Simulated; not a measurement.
**Run report: C2H4NSi (charge −1), geometry relaxation**

- system: C2H4NSi, charge −1
- method: RKS PBE0-D4/def2-TZVPD

Figures and captions count atoms from 1; the log counts them from 0 in places.

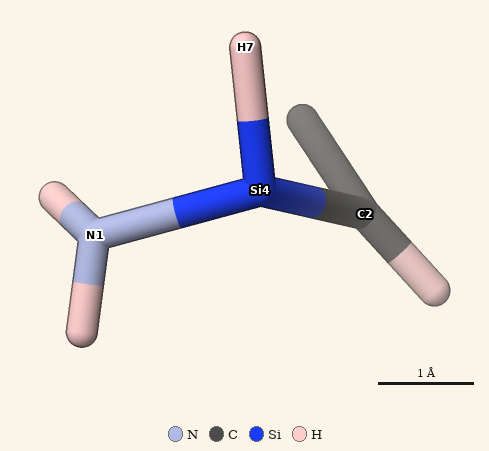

Figure 1. The input geometry (stick view, seen at a tilt; atoms are numbered from 1 in the order of the input). Bond lengths as drawn: C–C 1.29 Å, C–H 1.09 Å, C–Si 2.01 Å, H–N 1.02 to 1.03 Å, H–Si 1.52 Å and N–Si 1.83 Å.

Key numbers

```json
{"quantity": "outcome", "value": "converged"}
{"quantity": "total energy", "value": "−11498.8222 eV"}
{"quantity": "mean-field energy", "value": "−11498.6543 eV"}
{"quantity": "dispersion energy", "value": "−0.1679 eV"}
{"quantity": "SCF solution under orbital rotations", "value": "stable"}
{"quantity": "largest force (length of the vector) at the end", "value": "0.003 eV/Å"}
{"quantity": "hardware", "value": "2 threads of AMD EPYC, 23 GiB of memory available, shared host"}
{"quantity": "wall time", "value": "51 s (CPU time 96 s)"}
{"quantity": "peak memory", "value": "0.44 GiB"}
```

Input file
```yaml
crystal:
  periodic: [false, false, false]
  atoms:
    - {symbol: N, position_ang: [-0.412495, 1.777554, 0.430801]}
    - {symbol: C, position_ang: [-0.074595, -1.381553, 0.464677]}
    - {symbol: C, position_ang: [0.758681, -1.013401, -0.455479]}
    - {symbol: Si, position_ang: [0.279377, 0.372407, 1.373360]}
    - {symbol: H, position_ang: [-1.431417, 1.841805, 0.505768]}
    - {symbol: H, position_ang: [-0.179390, 1.765481, -0.569039]}
    - {symbol: H, position_ang: [1.767756, 0.646754, 1.199486]}
    - {symbol: H, position_ang: [-0.800992, -2.105231, 0.846112]}
basis:
  gaussian: {orbitals: def2-TZVPD}
total_charge: -1
hamiltonian: {xc: pbe0, dispersion: d4}
relax: {f_tol: 0.005, max_steps: 200}
```

Run as:
```bash
dft run in.yaml --threads 2 --pin off --events-out ev --progress --plain --max-ram 4352MiB
```

The program's output
```
Functional definition: PBE0
  name "PBE0"
  cite "Adamo & Barone, J. Chem. Phys. 110, 6158 (1999) doi:10.1063/1.478522"
  cite "Perdew, Burke & Ernzerhof, Phys. Rev. Lett. 77, 3865 (1996) doi:10.1103/PhysRevLett.77.3865"
  parent pbe
  parameter a = 0.25
  parameter kappa = 0.804
  parameter beta = 0.06672455060314922
  exchange = (1 - a)*pbe_x(kappa = kappa, mu = beta*pi^2/3) + a*exact_x
  correlation = pbe_c(beta = beta)
1027 factors; their error is unknown
mean field evaluation 1: about -11493.8460 eV, gradient 4.5e1 eV
mean field evaluation 2: about -11486.5163 eV, gradient 6.7e1 eV
mean field evaluation 4: about -11498.4604 eV, gradient 7.3e0 eV
mean field evaluation 8: about -11498.5937 eV, gradient 1.2e-1 eV
mean field evaluation 16: about -11498.6001 eV, gradient 2.5e-4 eV
mean field -11498.60012524 eV, -422.5657605715 hartree, gradient 5.2e-5 eV, S^2 0.000000; 0 other end points of the search recorded, 0 dependent functions left out
the calculation of the forces begins
reference -11498.60016444 eV, -422.5657620122 hartree; 19, 19 occupied and 171, 171 virtual orbitals, 1027 factors
relax step   1: F+E_penalty+E_count = -11498.77034164 eV  Δ(F+E_penalty+E_count) = +0.000e0 eV  max|allowed force component| = 1.195e0 eV/Å  Δτ_max = 0.0000 Å  (29 SCF iters, accepted)
these checks for a lower state are left out or cut short: starts, cluster_reference, orbital_swaps, neighbouring_geometries, increment
1027 factors; their error is unknown
mean field -11498.64261997 eV, -422.5673222241 hartree, gradient 1.5e-5 eV, S^2 0.000000; 0 other end points of the search recorded, 0 dependent functions left out
the calculation of the forces begins
reference -11498.64265931 eV, -422.5673236697 hartree; 19, 19 occupied and 171, 171 virtual orbitals, 1027 factors
relax step   2: F+E_penalty+E_count = -11498.81242740 eV  Δ(F+E_penalty+E_count) = -4.209e-2 eV  max|allowed force component| = 2.864e-1 eV/Å  Δτ_max = 0.0314 Å  (34 SCF iters, accepted)
these checks for a lower state are left out or cut short: starts, cluster_reference, orbital_swaps, neighbouring_geometries, increment
1027 factors; their error is unknown
mean field evaluation 32: about -11498.6486 eV, gradient 1.3e-5 eV
mean field -11498.64859156 eV, -422.5675416760 hartree, gradient 1.3e-5 eV, S^2 0.000000; 0 other end points of the search recorded, 0 dependent functions left out
the calculation of the forces begins
reference -11498.64863104 eV, -422.5675431268 hartree; 19, 19 occupied and 171, 171 virtual orbitals, 1027 factors
relax step   3: F+E_penalty+E_count = -11498.81848518 eV  Δ(F+E_penalty+E_count) = -6.058e-3 eV  max|allowed force component| = 1.413e-1 eV/Å  Δτ_max = 0.0213 Å  (34 SCF iters, accepted)
these checks for a lower state are left out or cut short: starts, cluster_reference, orbital_swaps, neighbouring_geometries, increment
1027 factors; their error is unknown
mean field -11498.65002815 eV, -422.5675944698 hartree, gradient 1.3e-5 eV, S^2 0.000000; 0 other end points of the search recorded, 0 dependent functions left out
the calculation of the forces begins
reference -11498.65006768 eV, -422.5675959224 hartree; 19, 19 occupied and 171, 171 virtual orbitals, 1027 factors
relax step   4: F+E_penalty+E_count = -11498.81975553 eV  Δ(F+E_penalty+E_count) = -1.270e-3 eV  max|allowed force component| = 9.544e-2 eV/Å  Δτ_max = 0.0069 Å  (34 SCF iters, accepted)
these checks for a lower state are left out or cut short: starts, cluster_reference, orbital_swaps, neighbouring_geometries, increment
1027 factors; their error is unknown
mean field -11498.65187938 eV, -422.5676625009 hartree, gradient 1.3e-5 eV, S^2 0.000000; 0 other end points of the search recorded, 0 dependent functions left out
the calculation of the forces begins
reference -11498.65191901 eV, -422.5676639574 hartree; 19, 19 occupied and 171, 171 virtual orbitals, 1027 factors
relax step   5: F+E_penalty+E_count = -11498.82107204 eV  Δ(F+E_penalty+E_count) = -1.317e-3 eV  max|allowed force component| = 5.952e-2 eV/Å  Δτ_max = 0.0210 Å  (34 SCF iters, accepted)
these checks for a lower state are left out or cut short: starts, cluster_reference, orbital_swaps, neighbouring_geometries, increment
1027 factors; their error is unknown
mean field -11498.65181708 eV, -422.5676602115 hartree, gradient 1.3e-5 eV, S^2 0.000000; 0 other end points of the search recorded, 0 dependent functions left out
the calculation of the forces begins
reference -11498.65185674 eV, -422.5676616691 hartree; 19, 19 occupied and 171, 171 virtual orbitals, 1027 factors
relax step   6: F+E_penalty+E_count = -11498.82110895 eV  Δ(F+E_penalty+E_count) = -3.691e-5 eV  max|allowed force component| = 4.532e-2 eV/Å  Δτ_max = 0.0223 Å  (33 SCF iters, accepted)
these checks for a lower state are left out or cut short: starts, cluster_reference, orbital_swaps, neighbouring_geometries, increment
1027 factors; their error is unknown
mean field -11498.65293760 eV, -422.5677013900 hartree, gradient 1.4e-5 eV, S^2 0.000000; 0 other end points of the search recorded, 0 dependent functions left out
the calculation of the forces begins
reference -11498.65297730 eV, -422.5677028490 hartree; 19, 19 occupied and 171, 171 virtual orbitals, 1027 factors
relax step   7: F+E_penalty+E_count = -11498.82174774 eV  Δ(F+E_penalty+E_count) = -6.388e-4 eV  max|allowed force component| = 5.334e-2 eV/Å  Δτ_max = 0.0267 Å  (33 SCF iters, accepted)
these checks for a lower state are left out or cut short: starts, cluster_reference, orbital_swaps, neighbouring_geometries, increment
1027 factors; their error is unknown
mean field evaluation 64: about -11498.6534 eV, gradient 1.6e-4 eV
mean field -11498.65340927 eV, -422.5677187235 hartree, gradient 1.3e-5 eV, S^2 0.000000; 0 other end points of the search recorded, 0 dependent functions left out
the calculation of the forces begins
reference -11498.65344897 eV, -422.5677201824 hartree; 19, 19 occupied and 171, 171 virtual orbitals, 1027 factors
relax step   8: F+E_penalty+E_count = -11498.82196576 eV  Δ(F+E_penalty+E_count) = -2.180e-4 eV  max|allowed force component| = 2.417e-2 eV/Å  Δτ_max = 0.0110 Å  (34 SCF iters, accepted)
these checks for a lower state are left out or cut short: starts, cluster_reference, orbital_swaps, neighbouring_geometries, increment
1027 factors; their error is unknown
mean field -11498.65380368 eV, -422.5677332177 hartree, gradient 1.3e-5 eV, S^2 0.000000; 0 other end points of the search recorded, 0 dependent functions left out
the calculation of the forces begins
reference -11498.65384339 eV, -422.5677346772 hartree; 19, 19 occupied and 171, 171 virtual orbitals, 1027 factors
relax step   9: F+E_penalty+E_count = -11498.82207756 eV  Δ(F+E_penalty+E_count) = -1.118e-4 eV  max|allowed force component| = 2.115e-2 eV/Å  Δτ_max = 0.0029 Å  (35 SCF iters, accepted)
these checks for a lower state are left out or cut short: starts, cluster_reference, orbital_swaps, neighbouring_geometries, increment
1027 factors; their error is unknown
mean field -11498.65421381 eV, -422.5677482899 hartree, gradient 1.3e-5 eV, S^2 0.000000; 0 other end points of the search recorded, 0 dependent functions left out
the calculation of the forces begins
reference -11498.65425355 eV, -422.5677497503 hartree; 19, 19 occupied and 171, 171 virtual orbitals, 1027 factors
relax step  10: F+E_penalty+E_count = -11498.82214086 eV  Δ(F+E_penalty+E_count) = -6.330e-5 eV  max|allowed force component| = 1.368e-2 eV/Å  Δτ_max = 0.0063 Å  (35 SCF iters, accepted)
these checks for a lower state are left out or cut short: starts, cluster_reference, orbital_swaps, neighbouring_geometries, increment
1027 factors; their error is unknown
mean field -11498.65435087 eV, -422.5677533266 hartree, gradient 1.3e-5 eV, S^2 0.000000; 0 other end points of the search recorded, 0 dependent functions left out
the calculation of the forces begins
reference -11498.65439061 eV, -422.5677547871 hartree; 19, 19 occupied and 171, 171 virtual orbitals, 1027 factors
relax step  11: F+E_penalty+E_count = -11498.82215107 eV  Δ(F+E_penalty+E_count) = -1.021e-5 eV  max|allowed force component| = 6.957e-3 eV/Å  Δτ_max = 0.0030 Å  (35 SCF iters, accepted)
these checks for a lower state are left out or cut short: starts, cluster_reference, orbital_swaps, neighbouring_geometries, increment
1027 factors; their error is unknown
mean field -11498.65429912 eV, -422.5677514247 hartree, gradient 1.3e-5 eV, S^2 0.000000; 0 other end points of the search recorded, 0 dependent functions left out
the calculation of the forces begins
reference -11498.65433886 eV, -422.5677528851 hartree; 19, 19 occupied and 171, 171 virtual orbitals, 1027 factors
relax step  12: F+E_penalty+E_count = -11498.82215357 eV  Δ(F+E_penalty+E_count) = -2.499e-6 eV  max|allowed force component| = 2.141e-3 eV/Å  Δτ_max = 0.0008 Å  (35 SCF iters, accepted)
1027 factors; their error is unknown
mean field evaluation 96: about -11498.6471 eV, gradient 3.7e-1 eV
```

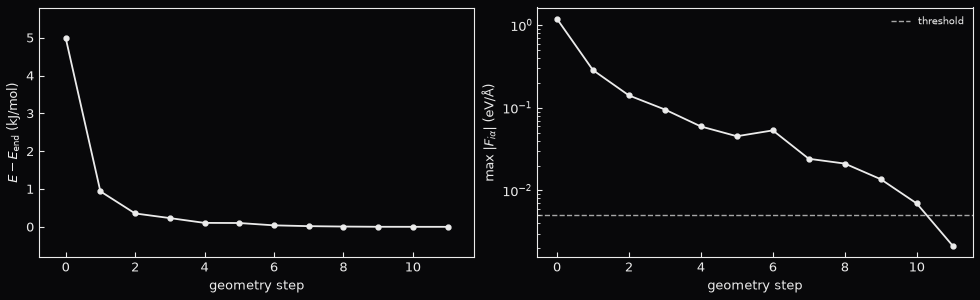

Figure 2. Progress of the relaxation, step by step (the first geometry is step 0 here and step 1 in the log).

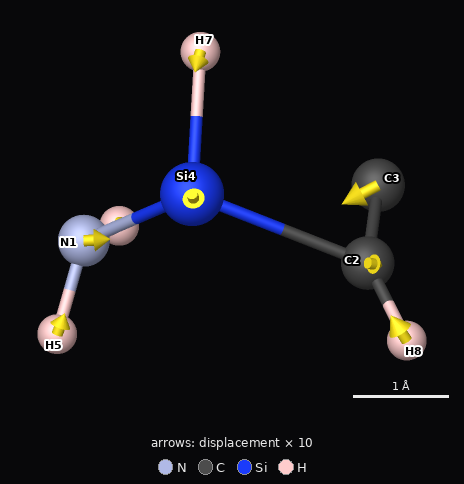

Figure 3. The starting structure with the displacements as yellow arrows, magnified 10 times (ball-and-stick view, seen at a tilt). The two geometries are laid on each other by the best rigid fit. C3 moves most after the best rigid fit: 0.044 Å. Largest moves by element: C 0.044 Å, H 0.034 Å, N 0.028 Å, Si 0.027 Å. Distances before and after: N1–Si4 1.828 → 1.789 Å, C2–C3 1.295 → 1.269 Å, C2–H8 1.094 → 1.074 Å, Si4–H7 1.523 → 1.507 Å. Among the angles that change: C3–C2–H8 149.7° → 153.9°, C3–C2–Si4 87.7° → 85.6°, Si4–C2–H8 122.5° → 120.4°. After 11 geometry steps the energy has fallen by 5.00 kJ/mol. Largest force component: 1.2 eV/Å at the start, 0.0021 eV/Å at the end. (Atoms are counted from 1 in the order of the input.)

```
mean field -11498.65429912 eV, -422.5677514247 hartree, gradient 1.3e-5 eV, S^2 0.000000; 1 other end points of the search recorded, 0 dependent functions left out
the calculation of the forces begins
reference -11498.65433886 eV, -422.5677528851 hartree; 19, 19 occupied and 171, 171 virtual orbitals, 1027 factors
Total energy: -11498.82219331 eV, -422.5739214225 hartree
Atom 0 at    -0.405402     1.750835     0.424214 Å, force     0.002021     0.000557     0.000703 eV/Å
Atom 1 at    -0.074279    -1.391704     0.445803 Å, force    -0.001681    -0.001434     0.002141 eV/Å
Atom 2 at     0.731131    -0.981151    -0.444639 Å, force     0.001165     0.000687    -0.001610 eV/Å
Atom 3 at     0.268759     0.374556     1.348117 Å, force     0.000955    -0.000341     0.000268 eV/Å
Atom 4 at    -1.408319     1.836301     0.511037 Å, force    -0.001283    -0.000437     0.000285 eV/Å
Atom 5 at    -0.172072     1.758052    -0.561731 Å, force     0.000139    -0.000108    -0.001049 eV/Å
Atom 6 at     1.745177     0.644741     1.209404 Å, force    -0.001730     0.000364    -0.000157 eV/Å
Atom 7 at    -0.778071    -2.087815     0.863480 Å, force     0.000413     0.000713    -0.000581 eV/Å
Dipole moment:    -0.583058     0.081143    -0.028148 e Å
```

Trajectory as extended XYZ (Å, eV, eV/Å), 12 frames, from step=1 to step=12
```
8
Properties=species:S:1:pos:R:3:forces:R:3 step=1 energy=-11498.77034
N    -0.4125    1.7776    0.4308   -0.1297  -0.3758  -0.1780
C    -0.0746   -1.3816    0.4647    0.6481   0.0767  -0.9392
C     0.7587   -1.0134   -0.4555   -1.0110  -0.3772   1.1950
Si    0.2794    0.3724    1.3734   -0.0594   0.3779  -0.4165
H    -1.4314    1.8418    0.5058    0.5233  -0.0768  -0.0216
H    -0.1794    1.7655   -0.5690   -0.1221  -0.0245   0.5296
H     1.7678    0.6468    1.1995   -0.2519  -0.0579  -0.0033
H    -0.8010   -2.1052    0.8461    0.4027   0.4578  -0.1660
8
Properties=species:S:1:pos:R:3:forces:R:3 step=2 energy=-11498.81243
N    -0.4065    1.7693    0.4324   -0.0270  -0.2643   0.0103
C    -0.0704   -1.3692    0.4606    0.0903  -0.1077  -0.2777
C     0.7587   -1.0057   -0.4383   -0.2233  -0.0505   0.2864
Si    0.2727    0.3774    1.3733   -0.0189   0.2821  -0.1935
H    -1.4163    1.8275    0.5105    0.1256  -0.0022   0.0103
H    -0.1826    1.7390   -0.5595   -0.0053   0.0085   0.1436
H     1.7484    0.6421    1.1830   -0.0574  -0.0235   0.0295
H    -0.7971   -2.0766    0.8337    0.1160   0.1575  -0.0089
8
Properties=species:S:1:pos:R:3:forces:R:3 step=3 energy=-11498.81848
N    -0.4090    1.7586    0.4337    0.0299  -0.1003   0.0225
C    -0.0753   -1.3624    0.4548   -0.0401  -0.1413  -0.0380
C     0.7486   -1.0022   -0.4412    0.0559   0.0826  -0.0150
Si    0.2770    0.3836    1.3666   -0.0344   0.0905  -0.0295
H    -1.4166    1.8068    0.5056    0.0016   0.0169   0.0173
H    -0.1741    1.7398   -0.5522    0.0090   0.0210  -0.0056
H     1.7507    0.6415    1.1889    0.0051   0.0114  -0.0040
H    -0.7944   -2.0620    0.8396   -0.0271   0.0192   0.0523
8
Properties=species:S:1:pos:R:3:forces:R:3 step=4 energy=-11498.81976
N    -0.4070    1.7533    0.4325   -0.0187  -0.0233  -0.0078
C    -0.0729   -1.3677    0.4549   -0.0255  -0.0954  -0.0640
C     0.7470   -0.9980   -0.4412    0.0336   0.0546   0.0091
Si    0.2743    0.3836    1.3645    0.0137   0.0176   0.0119
H    -1.4132    1.8115    0.5094   -0.0061   0.0206   0.0045
H    -0.1730    1.7384   -0.5534    0.0050   0.0204  -0.0129
H     1.7472    0.6462    1.1891    0.0168  -0.0017   0.0062
H    -0.7955   -2.0633    0.8399   -0.0187   0.0072   0.0529
8
Properties=species:S:1:pos:R:3:forces:R:3 step=5 energy=-11498.82107
N    -0.4068    1.7503    0.4293   -0.0416   0.0439  -0.0379
C    -0.0754   -1.3782    0.4500    0.0248  -0.0525  -0.0483
C     0.7454   -0.9969   -0.4406   -0.0158   0.0267   0.0254
Si    0.2684    0.3818    1.3571    0.0360  -0.0595   0.0402
H    -1.4109    1.8285    0.5125    0.0030   0.0089  -0.0065
H    -0.1711    1.7513   -0.5560   -0.0047   0.0126  -0.0082
H     1.7428    0.6454    1.1929    0.0117  -0.0018   0.0096
H    -0.7855   -2.0785    0.8505   -0.0134   0.0219   0.0257
8
Properties=species:S:1:pos:R:3:forces:R:3 step=6 energy=-11498.82111
N    -0.4109    1.7461    0.4315   -0.0236   0.0355  -0.0208
C    -0.0734   -1.3815    0.4463    0.0180  -0.0154  -0.0137
C     0.7594   -1.0091   -0.4358   -0.0054   0.0329  -0.0058
Si    0.2734    0.3787    1.3556    0.0236  -0.0241   0.0453
H    -1.4153    1.8196    0.5137   -0.0006   0.0035  -0.0035
H    -0.1729    1.7608   -0.5528    0.0025   0.0065  -0.0242
H     1.7463    0.6505    1.1871    0.0052  -0.0134   0.0045
H    -0.7996   -2.0613    0.8501   -0.0197  -0.0254   0.0182
8
Properties=species:S:1:pos:R:3:forces:R:3 step=7 energy=-11498.82175
N    -0.4092    1.7453    0.4256   -0.0157   0.0509  -0.0142
C    -0.0701   -1.3892    0.4492    0.0168   0.0130  -0.0525
C     0.7410   -0.9912   -0.4430   -0.0336  -0.0151   0.0533
Si    0.2689    0.3784    1.3550    0.0151  -0.0479  -0.0010
H    -1.4119    1.8339    0.5115    0.0098  -0.0044  -0.0028
H    -0.1709    1.7632   -0.5589   -0.0039  -0.0105   0.0060
H     1.7447    0.6428    1.1986    0.0001   0.0096   0.0041
H    -0.7855   -2.0793    0.8578    0.0115   0.0045   0.0071
8
Properties=species:S:1:pos:R:3:forces:R:3 step=8 energy=-11498.82197
N    -0.4069    1.7491    0.4256   -0.0085   0.0193  -0.0028
C    -0.0735   -1.3904    0.4473    0.0112  -0.0111  -0.0199
C     0.7369   -0.9905   -0.4440   -0.0159   0.0038   0.0242
Si    0.2668    0.3765    1.3531    0.0100  -0.0153  -0.0126
H    -1.4095    1.8382    0.5110   -0.0030  -0.0024  -0.0017
H    -0.1701    1.7633   -0.5594    0.0002  -0.0074   0.0036
H     1.7423    0.6452    1.2012    0.0023  -0.0032   0.0058
H    -0.7791   -2.0876    0.8609    0.0036   0.0164   0.0034
8
Properties=species:S:1:pos:R:3:forces:R:3 step=9 energy=-11498.82208
N    -0.4069    1.7499    0.4253    0.0016   0.0079   0.0012
C    -0.0738   -1.3902    0.4466   -0.0076  -0.0211   0.0031
C     0.7360   -0.9879   -0.4437    0.0018   0.0096  -0.0016
Si    0.2675    0.3753    1.3509    0.0080   0.0005  -0.0054
H    -1.4096    1.8371    0.5107   -0.0048  -0.0023   0.0009
H    -0.1710    1.7623   -0.5598    0.0014  -0.0046  -0.0014
H     1.7435    0.6440    1.2035   -0.0020   0.0006   0.0039
H    -0.7788   -2.0866    0.8622    0.0017   0.0094  -0.0008
8
Properties=species:S:1:pos:R:3:forces:R:3 step=10 energy=-11498.82214
N    -0.4056    1.7509    0.4245    0.0067  -0.0047   0.0031
C    -0.0738   -1.3923    0.4458   -0.0137  -0.0043   0.0118
C     0.7320   -0.9832   -0.4446    0.0113   0.0095  -0.0095
Si    0.2692    0.3745    1.3483   -0.0011   0.0025  -0.0016
H    -1.4085    1.8364    0.5112   -0.0048  -0.0015   0.0016
H    -0.1724    1.7585   -0.5614    0.0018   0.0003  -0.0040
H     1.7455    0.6462    1.2091   -0.0037  -0.0037  -0.0018
H    -0.7793   -2.0872    0.8628    0.0035   0.0018   0.0005
8
Properties=species:S:1:pos:R:3:forces:R:3 step=11 energy=-11498.82215
N    -0.4053    1.7507    0.4242    0.0015   0.0004   0.0024
C    -0.0742   -1.3917    0.4459   -0.0070  -0.0054   0.0048
C     0.7309   -0.9804   -0.4444    0.0046   0.0001  -0.0063
Si    0.2687    0.3742    1.3480    0.0039   0.0054   0.0001
H    -1.4082    1.8363    0.5110   -0.0025  -0.0001   0.0003
H    -0.1720    1.7578   -0.5618    0.0004  -0.0005  -0.0015
H     1.7451    0.6448    1.2093   -0.0025  -0.0005   0.0015
H    -0.7781   -2.0878    0.8635    0.0015   0.0005  -0.0012
8
Properties=species:S:1:pos:R:3:forces:R:3 step=12 energy=-11498.82215
N    -0.4054    1.7508    0.4242    0.0020   0.0006   0.0007
C    -0.0743   -1.3917    0.4458   -0.0017  -0.0014   0.0021
C     0.7311   -0.9812   -0.4446    0.0012   0.0007  -0.0016
Si    0.2688    0.3746    1.3481    0.0010  -0.0003   0.0003
H    -1.4083    1.8363    0.5110   -0.0013  -0.0004   0.0003
H    -0.1721    1.7581   -0.5617    0.0001  -0.0001  -0.0010
H     1.7452    0.6447    1.2094   -0.0017   0.0004  -0.0002
H    -0.7781   -2.0878    0.8635    0.0004   0.0007  -0.0006
```
